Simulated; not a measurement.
Geometry relaxation, with input and output: Ti₅Al₁₁ (part 1 of 2)

Ti₅Al₁₁ (P4mm, 16 atoms in the cell), computed with DFT r2SCAN, scalar-relativistic, plane waves, PAW, no spin polarisation.

The structure derives from a Materials Project entry. Figures and captions count atoms from 1; the log counts them from 0 in places.

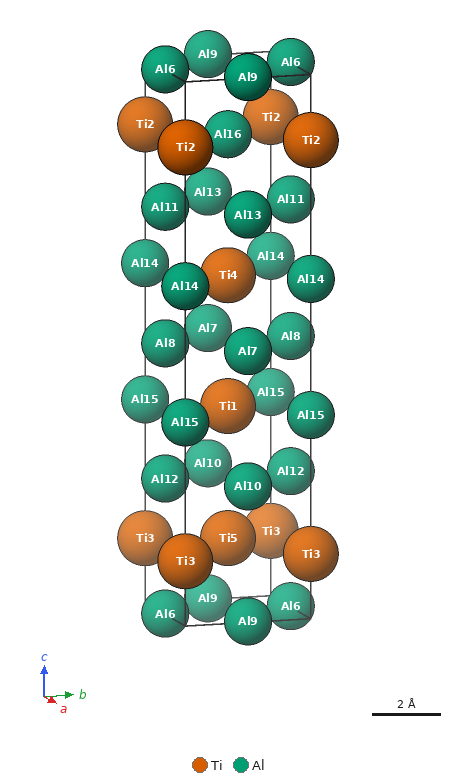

Fig. 1: The input geometry (spheres-only view of the cell of the calculation, seen slightly off an axis; atoms are numbered from 1 in the order of the input). An atom can appear more than once, as a periodic image.

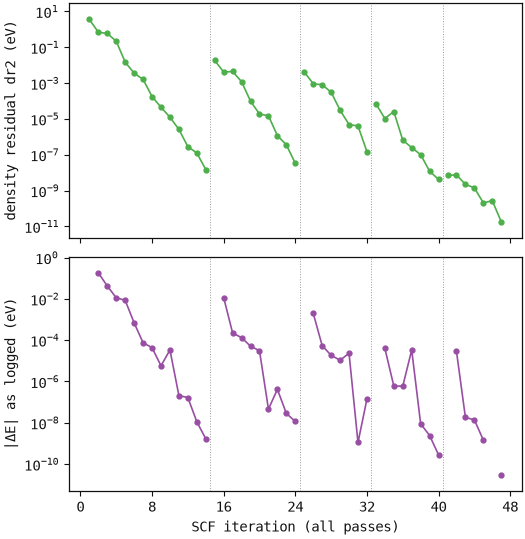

Fig. 2: Convergence of the self-consistent field: density residual dr2 and size of the energy change against the SCF iteration. The dotted lines part the SCF passes of the relaxation: geometry steps, rejected trials and re-solves on a re-selected basis. The 5 passes take 7 to 14 iterations each, 47 in all.

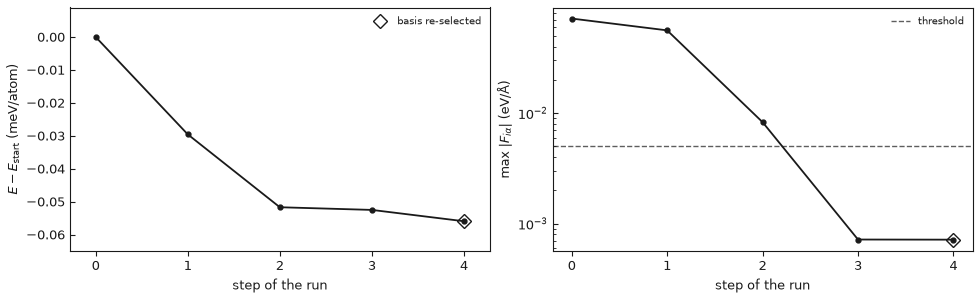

Fig. 3: Progress of the relaxation, step by step (the first geometry is step 0 here and step 1 in the log). Over 3 geometry steps the energy falls by 0.1 meV per atom. Largest force component: 0.072 eV/Å at the start, 0.00072 eV/Å at the end. Pressure: 0.11 GPa at the start and 0.00 GPa at the end. Ti3 moves most relative to the cell: 0.010 Å. Largest moves by element: Ti 0.010 Å, Al 0.005 Å. Cell: a = b stay at 3.907 Å, c 16.410 → 16.423 Å (+0.1 %). Volume +0.1 %. Among the contacts that change: Ti2–Al6 2.801 → 2.809 Å, Al6–Al16 2.844 → 2.851 Å, Ti3–Al6 2.741 → 2.747 Å, Ti5–Al10 2.730 → 2.735 Å. The space group stays P4mm (No. 99). A last SCF at the same geometry on a re-selected plane-wave basis shifts the energy by next to nothing (0.0 meV per atom). (Atoms are counted from 1 in the order of the input.)

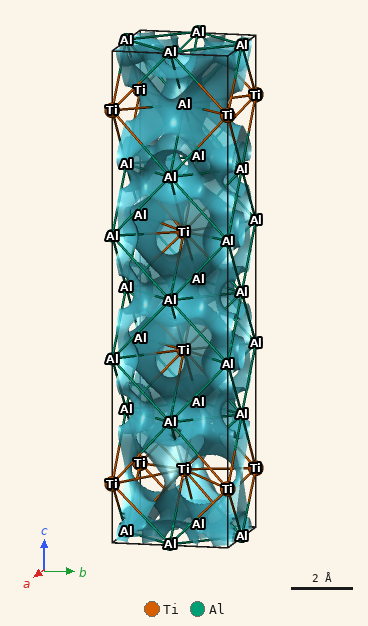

Fig. 4: Isosurface of the electron localisation function at 0.55 (cyan), seen slightly off an axis. Only the valence region is drawn (cores and ρ < 0.01 e/Å³ removed). Sticks mark near contacts. The outline is the cell set on symmetry axes. Profiles from the grid: Ti–Al (2.74 Å): the ELF is about 0.30 at the midpoint; no shared electron pair. Al–Al (2.76 Å): the ELF peaks at about 0.70 between the atoms. In a PAW calculation such maps are meaningful between the atoms, not at the nuclei.

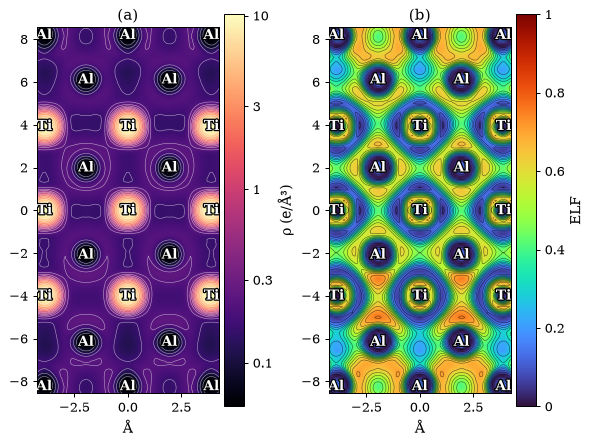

Fig. 5: (a) valence pseudo-density; (b) ELF on the (010) plane of the conventional cell. The section cuts through Ti and Al sites. Ti–Al (2.74 Å): ρ is about 0.22 e/Å³ halfway; the ELF is about 0.30 at the midpoint; no localised pair between them. Ti–Al (2.79 Å): the density is about 0.21 e/Å³ at the midpoint; the ELF is about 0.35 at the midpoint, which marks metallic bonding. Al–Al (2.85 Å): ρ at the midpoint is about 0.21 e/Å³; the ELF peaks at about 0.65 between the atoms. Ti–Al (2.92 Å): the density is about 0.2 e/Å³ at the midpoint; the ELF is about 0.40 at the midpoint, as expected for nearly free electrons, as in a simple metal. Away from the nuclei the density in this plane falls to 0.12 e/Å³ at its lowest. The strong features right at Ti lie inside the PAW spheres (semicore, d or f shells) and say nothing about bonding.

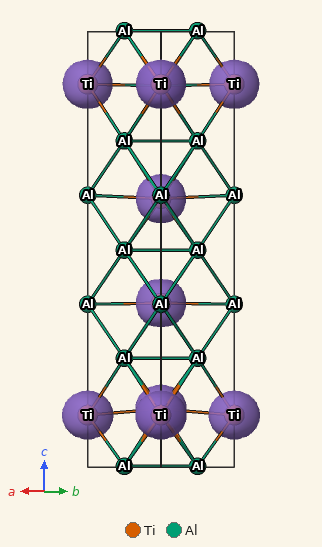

Fig. 6: Isosurface of the valence electron density at 0.5 e/Å³ (purple), seen along [110]. Sticks mark near contacts. The outline is the cell set on symmetry axes. At this value the density breaks into separate islands; it holds about 50 % of the electrons treated as valence (semicore included). It is pinched off along the Ti–Al (2.74 Å), Al–Al (2.76 Å), Ti–Ti (2.77 Å) and Ti–Al (2.79 Å) contacts. On the grid the lowest density along these lines, outside the cores, is 0.22 e/Å³ (Ti–Al, 2.74 Å), 0.23 e/Å³ (Al–Al, 2.76 Å), 0.24 e/Å³ (Ti–Ti, 2.77 Å) and 0.21 e/Å³ (Ti–Al, 2.79 Å).

The input and output of the run follow.

### Input file
```yaml
crystal:
  lattice:
    - [3.90683164, 0.0, 0.0]
    - [0.0, 3.90683164, 0.0]
    - [0.0, 0.0, 16.40950586]
  atoms:
    - { symbol: Ti, position: [0.5, 0.5, 0.37641989] }
    - { symbol: Ti, position: [0.0, 0.0, 0.87959604] }
    - { symbol: Ti, position: [0.0, 0.0, 0.11914919] }
    - { symbol: Ti, position: [0.5, 0.5, 0.61679206] }
    - { symbol: Ti, position: [0.5, 0.5, 0.13379091] }
    - { symbol: Al, position: [0.5, 0.0, 0.00193078] }
    - { symbol: Al, position: [0.0, 0.5, 0.49844789] }
    - { symbol: Al, position: [0.5, 0.0, 0.49844789] }
    - { symbol: Al, position: [0.0, 0.5, 0.00193078] }
    - { symbol: Al, position: [0.0, 0.5, 0.25000873] }
    - { symbol: Al, position: [0.5, 0.0, 0.74939139] }
    - { symbol: Al, position: [0.5, 0.0, 0.25000873] }
    - { symbol: Al, position: [0.0, 0.5, 0.74939139] }
    - { symbol: Al, position: [0.0, 0.0, 0.62450941] }
    - { symbol: Al, position: [0.0, 0.0, 0.37426049] }
    - { symbol: Al, position: [0.5, 0.5, 0.87592541] }
basis:
  ecutwfc: 500
kpoints:
  mp_grid: { grid: [10, 10, 4] }
hamiltonian:
  xc: r2scan
scf:
  occupations: { method: gaussian, width: 0.1 }
output:
  forces: true
  stress: true
  eigenvalues: true
  write_density: true
  write_potential: true
  elf: true
  volumetric_format: npy
relax:
  adjacent_minimum: "off"
  f_tol: 0.005
  max_steps: 80
  cell: { stress_tol: 0.05 }
```

Run as:
```bash
dft run input.yaml --threads 4 --pin off --max-ram 10240MiB --backend cpu --events-out ev --progress --plain --runs-dir out
```

### Log
```
Engine: dft, aarch64-unknown-linux-gnu
Pseudopotentials: kind: paw
Pseudopotential: Ti, paw, valence charge 12, recommended cutoff 500 eV (meta_gga), Ti.paw
Pseudopotential: Al, paw, valence charge 3, recommended cutoff 500 eV (meta_gga), Al.paw
Functional definition: r2SCAN
  parameter k0 = 0.174
  parameter k1 = 0.065
  parameter a1 = 4.9479
  exchange = r2scan_x(k0 = k0, k1 = k1, a1 = a1)
  correlation = r2scan_c
Crystal: 16 atoms, lattice volume = 250.464 Å³
Basis set: ecut = 500 eV, 6339 PW (Γ), exchange–correlation on 120×120×480 points (64 copies of the dense FFT grid, shifted against one another)
Bands: 63, of which v1, the nominal top of the filled ones, is band 47 counted from 1 (46 counted from 0)
Symmetry: 8 space group operations
Space group: P4mm (ITA 99), of the structure as read, at distance tolerance 6.3e-5 Å
k-points: 63 of 400 (time reversal used)
Non-local potential: Ti, projectors of the file, l = 0: 3, l = 1: 2, l = 2: 3, l = 3: 1
Non-local potential: Al, projectors of the file, l = 0: 2, l = 1: 2, l = 2: 1
PAW form: soft (Blöchl's): semilocal exchange-correlation on the pseudo side does not see the compensation charge
PAW frozen core: Ti, regenerated for the run's functional (the file was generated under x = pbe(κ = 0.804, μ = 0.2195149727645171), c = pbe(β = 0.06672455060314922))
PAW frozen core: Al, regenerated for the run's functional (the file was generated under x = pbe(κ = 0.804, μ = 0.2195149727645171), c = pbe(β = 0.06672455060314922))
PAW one-centre angular grid: Ti, 590 points (default); XC on 160 Gauss nodes
PAW one-centre angular grid: Al, 302 points (default); XC on 160 Gauss nodes
Initial density: superposition of atomic densities (neutral atoms: chi_scale 0, normalization atom), corrected by the library's trained network
Initial wavefunctions: pseudopotential atomic-orbital guess
Functional: x = r2scan, c = r2scan; τ floored in thin density (d = 2e-4 eV/Å³)
SCF iter   1: F=—  HF=-18473.493247 eV  |F-HF|=—  |Δ(HF+E_count)|=         —  Δρ=1.46e-2  dr2=3.60e0  dr2_τ=1.46e-1  ethr=1.77e-3  ⟨swp⟩=7.8  Hψ=19279  notcnv=0
preconditioner: auto → Kerker (q_TF=auto, 2.313 Å⁻¹)  [metal: Δε(μ)=0.008 eV  Ē_g=5.430 eV  σ=0.100 eV  W_gap=0.04  n_scr=60 (ndim 8)  ℏωp=17.1 eV  f_vac=0.000  D(μ)=5.17/eV (n_scr^D=30)]
SCF iter   2: F=—  HF=-18473.675534 eV  |F-HF|=—  |Δ(HF+E_count)|=   1.82e-1  Δρ=1.21e-2  dr2=7.00e-1  dr2_τ=4.65e-2  ethr=1.77e-3  ⟨swp⟩=3.1  Hψ=6466  notcnv=0  defer=480
SCF iter   3: F=—  HF=-18473.633264 eV  |F-HF|=—  |Δ(HF+E_count)|=   4.23e-2  Δρ=4.09e-3  dr2=5.92e-1  dr2_τ=3.15e-3  ethr=7.53e-4  ⟨swp⟩=2.7  Hψ=4908  notcnv=0  defer=482
SCF iter   4: F=—  HF=-18473.621937 eV  |F-HF|=—  |Δ(HF+E_count)|=   1.13e-2  Δρ=3.01e-3  dr2=2.20e-1  dr2_τ=1.22e-3  ethr=6.37e-4  ⟨swp⟩=1.8  Hψ=3810  notcnv=0  defer=487
SCF iter   5: F=—  HF=-18473.613382 eV  |F-HF|=—  |Δ(HF+E_count)|=   8.55e-3  Δρ=9.61e-4  dr2=1.48e-2  dr2_τ=3.21e-4  ethr=2.36e-4  ⟨swp⟩=1.8  Hψ=3824  notcnv=0  defer=482
SCF iter   6: F=—  HF=-18473.612696 eV  |F-HF|=—  |Δ(HF+E_count)|=   6.86e-4  Δρ=4.84e-4  dr2=3.61e-3  dr2_τ=4.10e-5  ethr=1.59e-5  ⟨swp⟩=1.3  Hψ=3883  notcnv=0  defer=482
SCF iter   7: F=—  HF=-18473.612621 eV  |F-HF|=—  |Δ(HF+E_count)|=   7.51e-5  Δρ=3.22e-4  dr2=1.62e-3  dr2_τ=2.46e-5  ethr=3.88e-6  ⟨swp⟩=1.8  Hψ=3716  notcnv=0  defer=479
SCF iter   8: F=—  HF=-18473.612577 eV  |F-HF|=—  |Δ(HF+E_count)|=   4.33e-5  Δρ=1.44e-4  dr2=1.79e-4  dr2_τ=4.71e-6  ethr=1.74e-6  ⟨swp⟩=1.4  Hψ=3521  notcnv=0  defer=479
SCF iter   9: F=—  HF=-18473.612572 eV  |F-HF|=—  |Δ(HF+E_count)|=   5.76e-6  Δρ=7.61e-5  dr2=4.53e-5  dr2_τ=9.75e-7  ethr=1.92e-7  ⟨swp⟩=2.0  Hψ=4029  notcnv=0  defer=479
SCF iter  10: F=—  HF=-18473.612538 eV  |F-HF|=—  |Δ(HF+E_count)|=   3.36e-5  Δρ=3.07e-5  dr2=1.25e-5  dr2_τ=1.62e-7  ethr=4.87e-8  ⟨swp⟩=1.3  Hψ=3750  notcnv=0  defer=477
SCF iter  11: F=—  HF=-18473.612538 eV  |F-HF|=—  |Δ(HF+E_count)|=   2.07e-7  Δρ=2.24e-5  dr2=2.61e-6  dr2_τ=1.79e-7  ethr=1.35e-8  ⟨swp⟩=2.0  Hψ=3944  notcnv=0  defer=477
SCF iter  12: F=—  HF=-18473.612538 eV  |F-HF|=—  |Δ(HF+E_count)|=   1.67e-7  Δρ=5.59e-6  dr2=2.85e-7  dr2_τ=5.05e-9  ethr=2.81e-9  ⟨swp⟩=2.0  Hψ=4121  notcnv=0  defer=477
SCF iter  13: F=—  HF=-18473.612538 eV  |F-HF|=—  |Δ(HF+E_count)|=   1.12e-8  Δρ=3.35e-6  dr2=1.26e-7  dr2_τ=2.29e-9  ethr=1.08e-10  ⟨swp⟩=14.7  Hψ=24352  notcnv=0
SCF iter  14: F=-18473.612538 eV  HF=-18473.612538 eV  |F-HF|=1.34e-8  |Δ(HF+E_count)|=   1.68e-9  Δρ=8.94e-7  dr2=1.51e-8  dr2_τ=1.32e-10  ethr=1.08e-10  ⟨swp⟩=7.0  Hψ=17976  notcnv=0
SCF 1 converged in 14 iterations: F = -18473.612538 eV  dr2 = 1.51e-8
  greatest PAW one-centre occupation: 1.001 electrons in one spin orbital (limit 2), on the Ti atom at site 4 (counted from 0), in its partial waves of l = 1
relax step   1: F+E_penalty+E_count = -18473.61253755 eV  Δ(F+E_penalty+E_count) = +0.000e0 eV  max|allowed force component| = 7.185e-2 eV/Å  Δτ_max = 0.0000 Å  P = +0.112 GPa  Ω = 250.464 Å³  (14 SCF iters, dr2 threshold 1.00e-7 eV, accepted)
Crystal: 16 atoms, lattice volume = 250.777 Å³
Initial density: handed on by an earlier stage of this run
Initial wavefunctions: those handed on with the density
iter 1 solved again at ethr=1.98e-5 eV; its pass at ethr=3.10e-3 eV (dr2=1.84e-2 eV) is discarded
SCF iter   1: F=—  HF=-18473.601956 eV  |F-HF|=—  |Δ(HF+E_count)|=         —  Δρ=9.63e-4  dr2=1.84e-2  dr2_τ=2.16e-2  ethr=1.98e-5  ⟨swp⟩=1.0  Hψ=15100  notcnv=0
preconditioner: auto → Kerker (q_TF=auto, 2.313 Å⁻¹)  [metal: Δε(μ)=0.007 eV  Ē_g=5.373 eV  σ=0.100 eV  W_gap=0.04  n_scr=60 (ndim 8)  ℏωp=17.1 eV  f_vac=0.000  D(μ)=5.80/eV (n_scr^D=38)]
SCF iter   2: F=—  HF=-18473.613449 eV  |F-HF|=—  |Δ(HF+E_count)|=   1.15e-2  Δρ=8.85e-4  dr2=4.16e-3  dr2_τ=2.09e-4  ethr=1.98e-5  ⟨swp⟩=2.1  Hψ=5507  notcnv=0
SCF iter   3: F=—  HF=-18473.613226 eV  |F-HF|=—  |Δ(HF+E_count)|=   2.22e-4  Δρ=3.96e-4  dr2=4.47e-3  dr2_τ=2.96e-5  ethr=4.47e-6  ⟨swp⟩=2.0  Hψ=4458  notcnv=0
SCF iter   4: F=—  HF=-18473.613094 eV  |F-HF|=—  |Δ(HF+E_count)|=   1.33e-4  Δρ=2.56e-4  dr2=1.20e-3  dr2_τ=1.28e-5  ethr=4.47e-6  ⟨swp⟩=1.0  Hψ=3972  notcnv=0
SCF iter   5: F=—  HF=-18473.613042 eV  |F-HF|=—  |Δ(HF+E_count)|=   5.11e-5  Δρ=6.97e-5  dr2=9.79e-5  dr2_τ=2.32e-6  ethr=1.29e-6  ⟨swp⟩=1.6  Hψ=4040  notcnv=0
SCF iter   6: F=—  HF=-18473.613011 eV  |F-HF|=—  |Δ(HF+E_count)|=   3.10e-5  Δρ=4.24e-5  dr2=1.90e-5  dr2_τ=3.79e-7  ethr=1.05e-7  ⟨swp⟩=1.0  Hψ=3971  notcnv=0
SCF iter   7: F=—  HF=-18473.613011 eV  |F-HF|=—  |Δ(HF+E_count)|=   4.61e-8  Δρ=3.34e-5  dr2=1.51e-5  dr2_τ=3.14e-7  ethr=2.05e-8  ⟨swp⟩=1.5  Hψ=4040  notcnv=0
SCF iter   8: F=—  HF=-18473.613011 eV  |F-HF|=—  |Δ(HF+E_count)|=   4.16e-7  Δρ=9.27e-6  dr2=1.17e-6  dr2_τ=1.39e-8  ethr=1.63e-8  ⟨swp⟩=1.0  Hψ=3971  notcnv=0
SCF iter   9: F=—  HF=-18473.613011 eV  |F-HF|=—  |Δ(HF+E_count)|=   2.85e-8  Δρ=4.73e-6  dr2=3.61e-7  dr2_τ=5.83e-9  ethr=3.47e-10  ⟨swp⟩=9.8  Hψ=21420  notcnv=0
SCF iter  10: F=-18473.613011 eV  HF=-18473.613011 eV  |F-HF|=2.99e-8  |Δ(HF+E_count)|=   1.16e-8  Δρ=2.19e-6  dr2=3.34e-8  dr2_τ=1.27e-9  ethr=3.47e-10  ⟨swp⟩=7.1  Hψ=18373  notcnv=0
SCF 2 converged in 10 iterations: F = -18473.613011 eV  dr2 = 3.34e-8
relax step   2: F+E_penalty+E_count = -18473.61301086 eV  Δ(F+E_penalty+E_count) = -4.733e-4 eV  max|allowed force component| = 5.618e-2 eV/Å  Δτ_max = 0.0169 Å  P = -0.030 GPa  Ω = 250.777 Å³  energy of the carried Pulay correction = -6.546e-5 eV  (10 SCF iters, dr2 threshold 3.23e-7 eV, accepted)
Crystal: 16 atoms, lattice volume = 250.720 Å³
iter 1 solved again at ethr=4.50e-6 eV; its pass at ethr=3.10e-3 eV (dr2=4.18e-3 eV) is discarded
SCF iter   1: F=—  HF=-18473.611439 eV  |F-HF|=—  |Δ(HF+E_count)|=         —  Δρ=4.40e-4  dr2=4.20e-3  dr2_τ=3.86e-3  ethr=4.50e-6  ⟨swp⟩=1.0  Hψ=14580  notcnv=0
preconditioner: auto → Kerker (q_TF=auto, 2.313 Å⁻¹)  [metal: Δε(μ)=0.004 eV  Ē_g=5.373 eV  σ=0.100 eV  W_gap=0.02  n_scr=60 (ndim 8)  ℏωp=17.1 eV  f_vac=0.000  D(μ)=5.75/eV (n_scr^D=38)]
SCF iter   2: F=—  HF=-18473.613473 eV  |F-HF|=—  |Δ(HF+E_count)|=   2.03e-3  Δρ=4.31e-4  dr2=9.29e-4  dr2_τ=5.21e-5  ethr=4.50e-6  ⟨swp⟩=1.8  Hψ=4566  notcnv=0
SCF iter   3: F=—  HF=-18473.613418 eV  |F-HF|=—  |Δ(HF+E_count)|=   5.46e-5  Δρ=1.52e-4  dr2=8.10e-4  dr2_τ=4.15e-6  ethr=9.99e-7  ⟨swp⟩=2.0  Hψ=4451  notcnv=0
SCF iter   4: F=—  HF=-18473.613400 eV  |F-HF|=—  |Δ(HF+E_count)|=   1.85e-5  Δρ=1.20e-4  dr2=3.15e-4  dr2_τ=2.27e-6  ethr=8.71e-7  ⟨swp⟩=1.0  Hψ=3969  notcnv=0
SCF iter   5: F=—  HF=-18473.613389 eV  |F-HF|=—  |Δ(HF+E_count)|=   1.07e-5  Δρ=3.31e-5  dr2=3.08e-5  dr2_τ=5.11e-7  ethr=3.39e-7  ⟨swp⟩=1.3  Hψ=3992  notcnv=0
SCF iter   6: F=—  HF=-18473.613366 eV  |F-HF|=—  |Δ(HF+E_count)|=   2.33e-5  Δρ=1.97e-5  dr2=4.89e-6  dr2_τ=8.45e-8  ethr=3.31e-8  ⟨swp⟩=1.0  Hψ=3971  notcnv=0
SCF iter   7: F=—  HF=-18473.613366 eV  |F-HF|=—  |Δ(HF+E_count)|=   1.11e-9  Δρ=1.89e-5  dr2=4.08e-6  dr2_τ=9.79e-8  ethr=5.26e-9  ⟨swp⟩=1.8  Hψ=4213  notcnv=0
SCF iter   8: F=-18473.613365 eV  HF=-18473.613365 eV  |F-HF|=1.23e-7  |Δ(HF+E_count)|=   1.40e-7  Δρ=3.82e-6  dr2=1.51e-7  dr2_τ=1.52e-9  ethr=2.12e-10  ⟨swp⟩=7.8  Hψ=22237  notcnv=0
SCF 3 converged in 8 iterations: F = -18473.613365 eV  dr2 = 1.51e-7
relax step   3: F+E_penalty+E_count = -18473.61336531 eV  Δ(F+E_penalty+E_count) = -3.544e-4 eV  max|allowed force component| = 8.301e-3 eV/Å  Δτ_max = 0.0073 Å  P = -0.009 GPa  Ω = 250.720 Å³  energy of the carried Pulay correction = -5.345e-5 eV  (8 SCF iters, dr2 threshold 1.97e-7 eV, accepted)
Crystal: 16 atoms, lattice volume = 250.703 Å³
iter 1 solved again at ethr=7.55e-8 eV; its pass at ethr=3.10e-3 eV (dr2=7.02e-5 eV) is discarded
```

The r2SCAN cell relaxation behind this (16 atoms in its input) took 4.6 min on 4 threads of Arm Neoverse V2, with a peak memory of 1.5 GiB. The host was shared, and the program was a development build.
